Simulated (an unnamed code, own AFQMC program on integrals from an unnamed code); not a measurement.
# The silver atom (doublet): quantum Monte Carlo beside coupled cluster, def2-TZVP, part 2 of 2

unnamed code, Gaussian basis, and an in-house AFQMC program on its integrals; all values are calculated; def2-TZVP, frozen cores. The steps go on from the part before.

### Step 9. CCSDT(Q) on UHF

The input, in.yaml:

```yaml
crystal:
  periodic: [false, false, false]
  atoms:
    - {symbol: Ag, position_ang: [0.000000, 0.000000, 0.000000]}
basis:
  gaussian: {orbitals: def2-TZVP}
magnetization: {spin_polarized: true, initial_magnetization: 1}
correlation: {method: ccsdt_q, electrons: outside_noble_gas}
```

Launch:

```
$ dft run in.yaml --threads 1 --pin off --events-out ev --progress --plain --max-ram 15360MiB --backend cuda --devices 0, --max-vram 18GiB
```

The log of the run (excerpt; [...] marks lines left out):

```text
Functional definition: HF
  name "HF"
  cite "Fock, Z. Phys. 61, 126 (1930) doi:10.1007/BF01340294"
  parent pbe
[...]
374 factors; integrals over basis functions are off by at most 4.3e-8 eV
[...]
mean field -3976.04499046 eV, -146.1169583395 hartree, gradient 3.7e-6 eV, S^2 0.751749; 4 other end points of the search recorded, 0 dependent functions left out
determinant -3976.04499046 eV, -146.1169583395 hartree, with singles and doubles -3983.44445397 eV, -146.3888836077 hartree
determinant -3972.89300318 eV, -146.0011249433 hartree, with singles and doubles -3979.93774482 eV, -146.2600144234 hartree
determinant -3972.27684559 eV, -145.9784815693 hartree, with singles and doubles -3979.61651221 eV, -146.2482093426 hartree
4 core orbitals not correlated: weight in the atoms' cores, before any rotation towards them, 1.000 or more for the frozen orbitals, at most 0.000 for the correlated occupied ones
reference -3976.04499046 eV, -146.1169583395 hartree; 6, 5 occupied and 30, 31 virtual orbitals, 374 factors
second order -7.74330117 eV of doubles, -0.00000000 eV of singles
cycle   1  -7.28289685 eV  change    4.6e-1 eV  update   5.8e-2
[...]
cycle  13  -7.52923749 eV  change   -7.2e-7 eV  update   2.1e-7
perturbative correction -0.00847363 eV, -0.0003114003 hartree
Total energy: -3983.58270158 eV, -146.3939641138 hartree
```

Wall time 3.3 s (1 × NVIDIA H100 80GB HBM3 with 1 thread of AMD EPYC 7R13 (Zen 3), shared host); peak host memory 1.6 GiB.

From the report: ⟨S²⟩ of the determinant 0.752 (pure doublet: 0.75); correlation -7.5377 eV; T1 0.012; largest double amplitude 0.02.

### Step 10. Phaseless AFQMC, CISD trial on UHF

It reads the integrals that the CCSD(T) run on this determinant wrote.

Launch:

```
$ afqmc ham --method phaseless --trial cisd --walkers 4000 --populations 20 --least-time 60 --time-step 0.005 --steps-per-block 50 --equilibration-blocks 40 --max-blocks 4000 --target-error 0.00012 --factor-cut 1e-05 --start spin_pure --seed 2090 --release-times 0.24,0.5,1,1.5 --release-step 0.02 --release-every 3 --taylor-order 6
```

The log of the run:

```text
orbitals 36  electrons 6 5  factors 266 of 266
reference energy -146.11695833 Eh
CCSD correlation -0.27192651 Eh in 8 cycles, weight of the determinant in the CISD state 0.9410
energy of the start -146.388840 Eh
 block  time / (1/Eh)  mean weight  energy / Eh
     1     0.250  0.9999  -146.387938
     2     0.500  1.0001  -146.390298
     3     0.750  0.9996  -146.391694
     4     1.000  1.0002  -146.392715
     5     1.250  0.9998  -146.392638
     6     1.500  0.9999  -146.393069
     7     1.750  1.0002  -146.393339
     8     2.000  1.0000  -146.393325
     9     2.250  0.9999  -146.393541
    10     2.500  0.9999  -146.393366
    11     2.750  0.9998  -146.394240
    13     3.250  0.9999  -146.394389
    15     3.750  0.9999  -146.393687
    17     4.250  1.0001  -146.393215
    19     4.750  1.0001  -146.393178
    21     5.250  1.0000  -146.393028
    23     5.750  0.9997  -146.394372
    25     6.250  0.9999  -146.393693
    27     6.750  1.0002  -146.393428
    29     7.250  1.0003  -146.393383
    31     7.750  1.0000  -146.394032
    33     8.250  1.0002  -146.393713
    35     8.750  1.0000  -146.394033
    37     9.250  1.0001  -146.394022
    39     9.750  0.9999  -146.394258
    41    10.250  0.9997  -146.393282
    43    10.750  1.0001  -146.393931
    45    11.250  0.9995  -146.393167
    47    11.750  0.9996  -146.394046
    49    12.250  1.0003  -146.393991
    51    12.750  1.0002  -146.393952
    53    13.250  0.9995  -146.393897
    55    13.750  0.9997  -146.393961
    57    14.250  0.9999  -146.393770
    59    14.750  1.0000  -146.393764
    61    15.250  0.9999  -146.393867
    63    15.750  1.0001  -146.393905
    65    16.250  0.9999  -146.393364
    67    16.750  1.0001  -146.393260
    69    17.250  0.9997  -146.394405
    71    17.750  0.9998  -146.393706
    73    18.250  0.9999  -146.394417
    75    18.750  0.9995  -146.394187
    77    19.250  0.9998  -146.393671
    79    19.750  1.0001  -146.393224
    81    20.250  1.0001  -146.393667
    83    20.750  0.9994  -146.393592
    85    21.250  1.0003  -146.394293
    87    21.750  1.0004  -146.394466
    89    22.250  0.9998  -146.394453
error from the spread of 20 populations
released: time / (1/Eh)  energy / Eh  error  mean overlap
  0.24  -146.393865  0.000100  0.9998
  0.50  -146.393952  0.000079  0.9988
  1.00  -146.393991  0.000064  0.9972
  1.50  -146.393973  0.000090  0.9966
energy -146.393866 +/- 0.000094 Eh
```

Hardware: 1 × NVIDIA H100 80GB HBM3 with 2 threads of AMD EPYC 7R13 (Zen 3), shared host.

Energy -3983.5800 ± 0.0026 eV. Caveats: constraint bias not in the error.

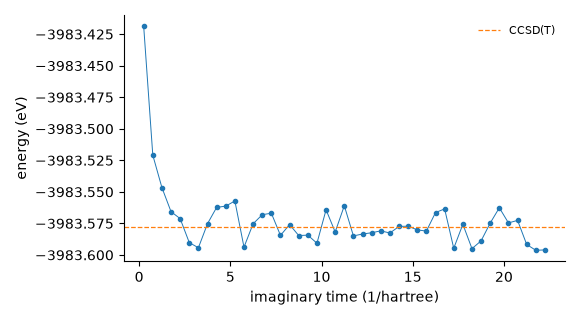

Block energies along the walk.

### Step 11. Phaseless AFQMC, single-determinant trial on UHF

It reads the integrals that the CCSD(T) run on this determinant wrote.

Launch:

```
$ afqmc ham --method phaseless --trial hf --walkers 4000 --populations 20 --least-time 40 --time-step 0.005 --steps-per-block 20 --equilibration-blocks 160 --max-blocks 4000 --target-error 0.0006 --factor-cut 1e-05 --start spin_pure --seed 8492 --taylor-order 6
```

The log of the run:

```text
orbitals 36  electrons 6 5  factors 266 of 266
reference energy -146.11695833 Eh
CCSD correlation -0.27192651 Eh in 8 cycles, weight of the determinant in the CISD state 0.9410
energy of the start -146.116995 Eh
 block  time / (1/Eh)  mean weight  energy / Eh
     1     0.100  1.0019  -146.238611
     2     0.200  1.0026  -146.298900
     3     0.300  1.0031  -146.335249
     4     0.400  1.0026  -146.354567
     5     0.500  1.0012  -146.366747
     6     0.600  1.0015  -146.368789
     7     0.700  1.0007  -146.382134
     8     0.800  1.0005  -146.377703
     9     0.900  1.0003  -146.385240
    10     1.000  1.0005  -146.385136
    13     1.300  0.9999  -146.382256
    19     1.900  1.0002  -146.391975
    25     2.500  1.0003  -146.383859
    31     3.100  0.9996  -146.397136
    37     3.700  1.0001  -146.398732
    43     4.300  0.9996  -146.398021
    49     4.900  0.9996  -146.394822
    55     5.500  0.9992  -146.396287
    61     6.100  1.0000  -146.392101
    67     6.700  0.9998  -146.399056
    73     7.300  1.0002  -146.388979
    79     7.900  0.9998  -146.395358
    85     8.500  1.0000  -146.392027
    91     9.100  1.0000  -146.395571
    97     9.700  0.9997  -146.394018
   103    10.300  1.0000  -146.393312
   109    10.900  0.9999  -146.398589
   115    11.500  1.0001  -146.396705
   121    12.100  0.9996  -146.398032
   127    12.700  0.9997  -146.395319
   133    13.300  0.9999  -146.396508
   139    13.900  1.0000  -146.390856
   145    14.500  1.0004  -146.401336
   151    15.100  1.0004  -146.395285
   157    15.700  1.0000  -146.400465
   163    16.300  1.0003  -146.394073
   169    16.900  0.9997  -146.397477
   175    17.500  0.9996  -146.398282
   181    18.100  1.0002  -146.396126
   187    18.700  0.9998  -146.394200
   193    19.300  1.0005  -146.398214
   199    19.900  0.9999  -146.395518
   205    20.500  0.9999  -146.390714
   211    21.100  1.0006  -146.399825
   217    21.700  0.9999  -146.394279
   223    22.300  0.9997  -146.390780
   229    22.900  1.0002  -146.396003
   235    23.500  0.9991  -146.396260
   241    24.100  0.9997  -146.390526
   247    24.700  1.0000  -146.391522
   253    25.300  1.0000  -146.394735
   259    25.900  1.0002  -146.397625
error from the spread of 20 populations
energy -146.394182 +/- 0.000576 Eh
```

Energy -3983.5886 ± 0.0157 eV. Caveats: constraint bias not in the error.

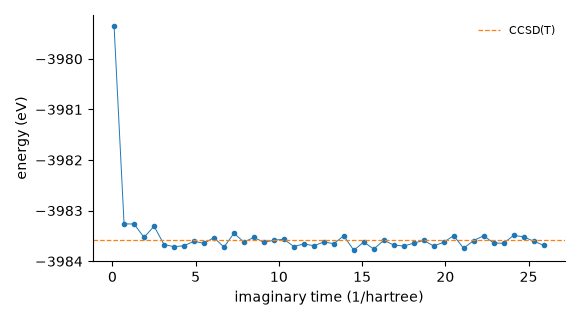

Block energies along the walk.

### Step 12. Free-projection AFQMC, CISD trial on UHF

It reads the integrals that the CCSD(T) run on this determinant wrote.

Launch:

```
$ afqmc ham --method free --trial cisd --walkers 4000 --time-step 0.03 --max-blocks 4000 --target-error 0.00024 --factor-cut 1e-05 --seed 9584 --times 0,0.21,0.42,0.81,1.2,1.8,2.4,3 --taylor-order 8
```

The log of the run:

```text
orbitals 36  electrons 6 5  factors 266 of 266
reference energy -146.11695833 Eh
CCSD correlation -0.27192651 Eh in 8 cycles, weight of the determinant in the CISD state 0.9410
repeat  energy at the last time / Eh  error
    10  -146.394056  0.000118
    20  -146.394020  0.000088
    30  -146.394033  0.000067
time / (1/Eh)  energy / Eh  error  mean overlap
  0.00  -146.388918  0.000033  1.0628
  0.21  -146.391916  0.000036  1.0619
  0.42  -146.392839  0.000043  1.0615
  0.81  -146.393451  0.000049  1.0612
  1.20  -146.393650  0.000044  1.0623
  1.80  -146.393857  0.000048  1.0602
  2.40  -146.393869  0.000050  1.0638
  3.00  -146.394051  0.000068  1.0622
energy -146.394051 +/- 0.000068 Eh
```

Energy -3983.5851 ± 0.0018 eV. Caveats: remainder of the start not in the error.

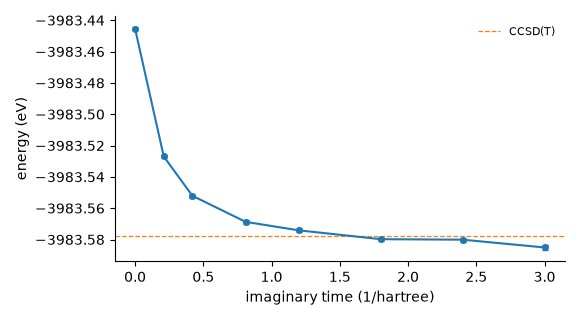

Energy against projection time, with error bars.

### Step 13. All levels side by side

On the UHF determinant, counted from CCSDT(Q) (a yardstick, not exact):

| level | energy (eV) | from CCSDT(Q) (kJ/mol) | statistical error (kJ/mol) |
| --- | --- | --- | --- |
| HF | -3976.0450 | +727.3 |  |
| MP2 | -3983.7883 | -19.8 |  |
| CCSD | -3983.4445 | +13.3 |  |
| CCSD(T) | -3983.5780 | +0.5 |  |
| CCSDT(Q) | -3983.5827 | 0.0 |  |
| Phaseless AFQMC, CISD trial, step 0.005, 4000 walkers | -3983.5800 | +0.3 | 0.2 |
| Phaseless AFQMC, single-determinant trial, step 0.005, 4000 walkers | -3983.5886 | -0.6 | 1.5 |
| Free-projection AFQMC, CISD trial, step 0.03, 4000 walkers | -3983.5851 | -0.2 | 0.2 |

The functionals' totals stand on their own zeros and serve differences with other points: PBE -3999.622 eV; r2SCAN -4000.526 eV; PBE0 -3999.162 eV; B3LYP -4000.863 eV; wB97M-V -3997.319 eV; B2PLYP -3993.921 eV.

### Step 14. What came out

This closing draws on all 2 parts.

| quantity | value |
| --- | --- |
| CCSD(T) on UHF from CCSDT(Q) | +0.5 kJ/mol |
| Phaseless AFQMC, CISD trial on UHF from CCSDT(Q) | +0.3 ± 0.2 kJ/mol |
| Phaseless AFQMC, single-determinant trial on UHF from CCSDT(Q) | -0.6 ± 1.5 kJ/mol |
| Free-projection AFQMC, CISD trial on UHF from CCSDT(Q) | -0.2 ± 0.2 kJ/mol |

On UHF the phaseless walk with the CISD trial lies +0.3 kJ/mol from CCSDT(Q), within three error bars. Free projection has no constraint; at the last time it gives -0.2 ± 0.2 kJ/mol, and from a start that isn't spin pure other spins can mix in. Error bars are statistical and leave out the constraint, the time step and what remains of the start. Ag carries a core potential, and spin-orbit coupling is left out.
